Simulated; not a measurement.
# CdAg (Amm2): comparison of functionals at one structure

How far apart do the functionals lie for CdAg (Amm2) at one structure? Aim: a comparison of functionals at one structure, for CdAg (Amm2), run from a script.

Computed with an electronic-structure code, driven from Python. The levels of theory stand in the script.

## 1. Starting point

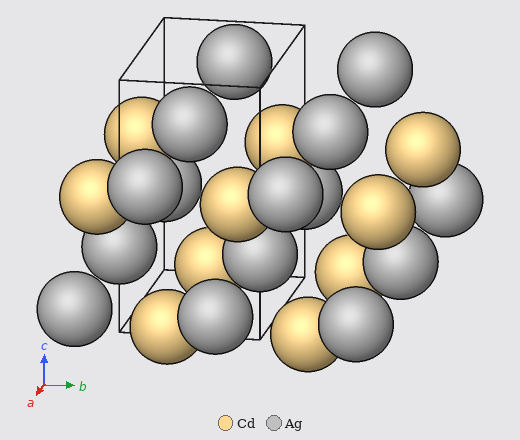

The starting structure, viewed slightly off an axis; cadmium orange, silver light grey. 2×2×1 cells are drawn. The cell is the conventional one. Atoms on cell faces are repeated.

No structure file is read: the coordinates are typed or built in the script.

## 2. The script

File cdag.py:

```python
'''One structure of CdAg under several functionals.'''

import logging
import sys

import dft as az
import pandas as pd

logging.basicConfig(stream=sys.stdout, format='%(name)s: %(message)s')
log = logging.getLogger('dft_job')
log.setLevel(logging.INFO)


def main() -> None:
    lattice = az.Lattice.of(
        [4.759541, 0.0, 0.0],
        [0.0, 1.475395, 2.700219],
        [0.0, -1.475395, 2.700219],
    )
    sites = [
        ('Cd', [0.5, 0.660558, 0.660558]),
        ('Ag', [0.0, 0.339442, 0.339442]),
    ]
    system = az.Crystal(lattice=lattice)
    for symbol, position in sites:
        system = system.atom(symbol, position)

    calc = (
        system.calculation()
        .occupations(az.OccupationsMethod.COLD)
        .scf(tolerance=1e-09)
        .kpoints(7, 13, 13)
        .stress()
    )

    rows = []
    for value in ['lda', 'blyp', 'pbesol']:
        rep = calc.functional(value).run(threads=1, pin='off').report
        rows.append((value, rep['free_energy_ev'] / len(rep['lattice']['sites']), rep['n_iterations'], sum(rep['stress_gpa'][i][i] for i in range(3)) / 3, rep['n_kpoints']))

    table = pd.DataFrame(rows, columns=['functional', 'F/atom (eV)', 'iterations', 'P (GPa)', 'k-points'])
    print(table.round(5).to_string(index=False))


if __name__ == '__main__':
    main()
```

## 3. What the engine is handed

The engine receives this input (first run):

```yaml
crystal:
  lattice:
    - [4.759541, 0.0, 0.0]
    - [0.0, 1.475395, 2.700219]
    - [0.0, -1.475395, 2.700219]
  atoms:
    - { symbol: Cd, position: [0.5, 0.660558, 0.660558] }
    - { symbol: Ag, position: [0.0, 0.339442, 0.339442] }
kpoints:
  mp_grid:
    grid: [7, 13, 13]
hamiltonian:
  xc: lda
scf:
  convergence:
    dr2_threshold: 1.0e-09
  occupations:
    method: cold
output:
  stress: true
```

## 4. The run

On the command line:

```sh
$ python cdag.py
```

Output:

```text
DeckWarning: basis.ecutwfc = 420 eV, auto-derived from the records' recommended cutoffs: set by Cd (normal level)
DeckWarning: output.stress: scf.convergence.dr2_threshold = 1e-9 eV is looser than the 2e-10 eV advised for a printed stress (1e-10 eV for each atom of the cell: 2). What an SCF threshold leaves in a stress goes as its square root, and in the free energy as [...]
functional  F/atom (eV)  iterations  P (GPa)  k-points
       lda  -7788.04262           8 -7.18136       196
      blyp  -7937.85538           9  8.47150       196
    pbesol  -7853.20186           8 -3.40585       196
```

(Warnings from the package without file and line, shortened.)

It took 40 s on 1 thread of Arm Neoverse V2, shared host; peak memory 0.55 GiB.

## 5. Inputs of later runs

The engine's inputs for the other runs:

Run 2, against run 1:

```diff
@@ -13 +13 @@
-  xc: lda
+  xc: blyp
```

Run 3, against run 1:

```diff
@@ -13 +13 @@
-  xc: lda
+  xc: pbesol
```

## 6. Run by run

From the records of these 3 runs:

```csv
run,functional,energy (eV/atom),pressure (GPa),SCF cycles,CPU time (s)
1,lda,-7788.0426,-7.18,8,13
2,blyp,-7937.8554,8.47,9,13
3,pbesol,-7853.2019,-3.41,8,13
```

Energies are free energies F = E - TS of the smeared occupations. Totals hang on method, basis and potentials, so only like runs compare.

## 7. Results

| quantity | value |
| --- | --- |
| runs compared | 3 |
| pressure at this cell | -7.2 (lda) to 8.5 GPa (blyp) |

From lowest to highest: LDA (-7.2 GPa), PBEsol (-3.4 GPa) and BLYP (8.5 GPa). At a fixed cell a lower pressure usually means a smaller equilibrium volume, so LDA prefers the smallest cell and BLYP the largest. Caveats:
- Pressure is positive in compression.
- This cell is a computed structure, which may not be the phase found in nature.
- Total energies of different functionals can't be compared; pressures, moments and gaps at this one structure can.
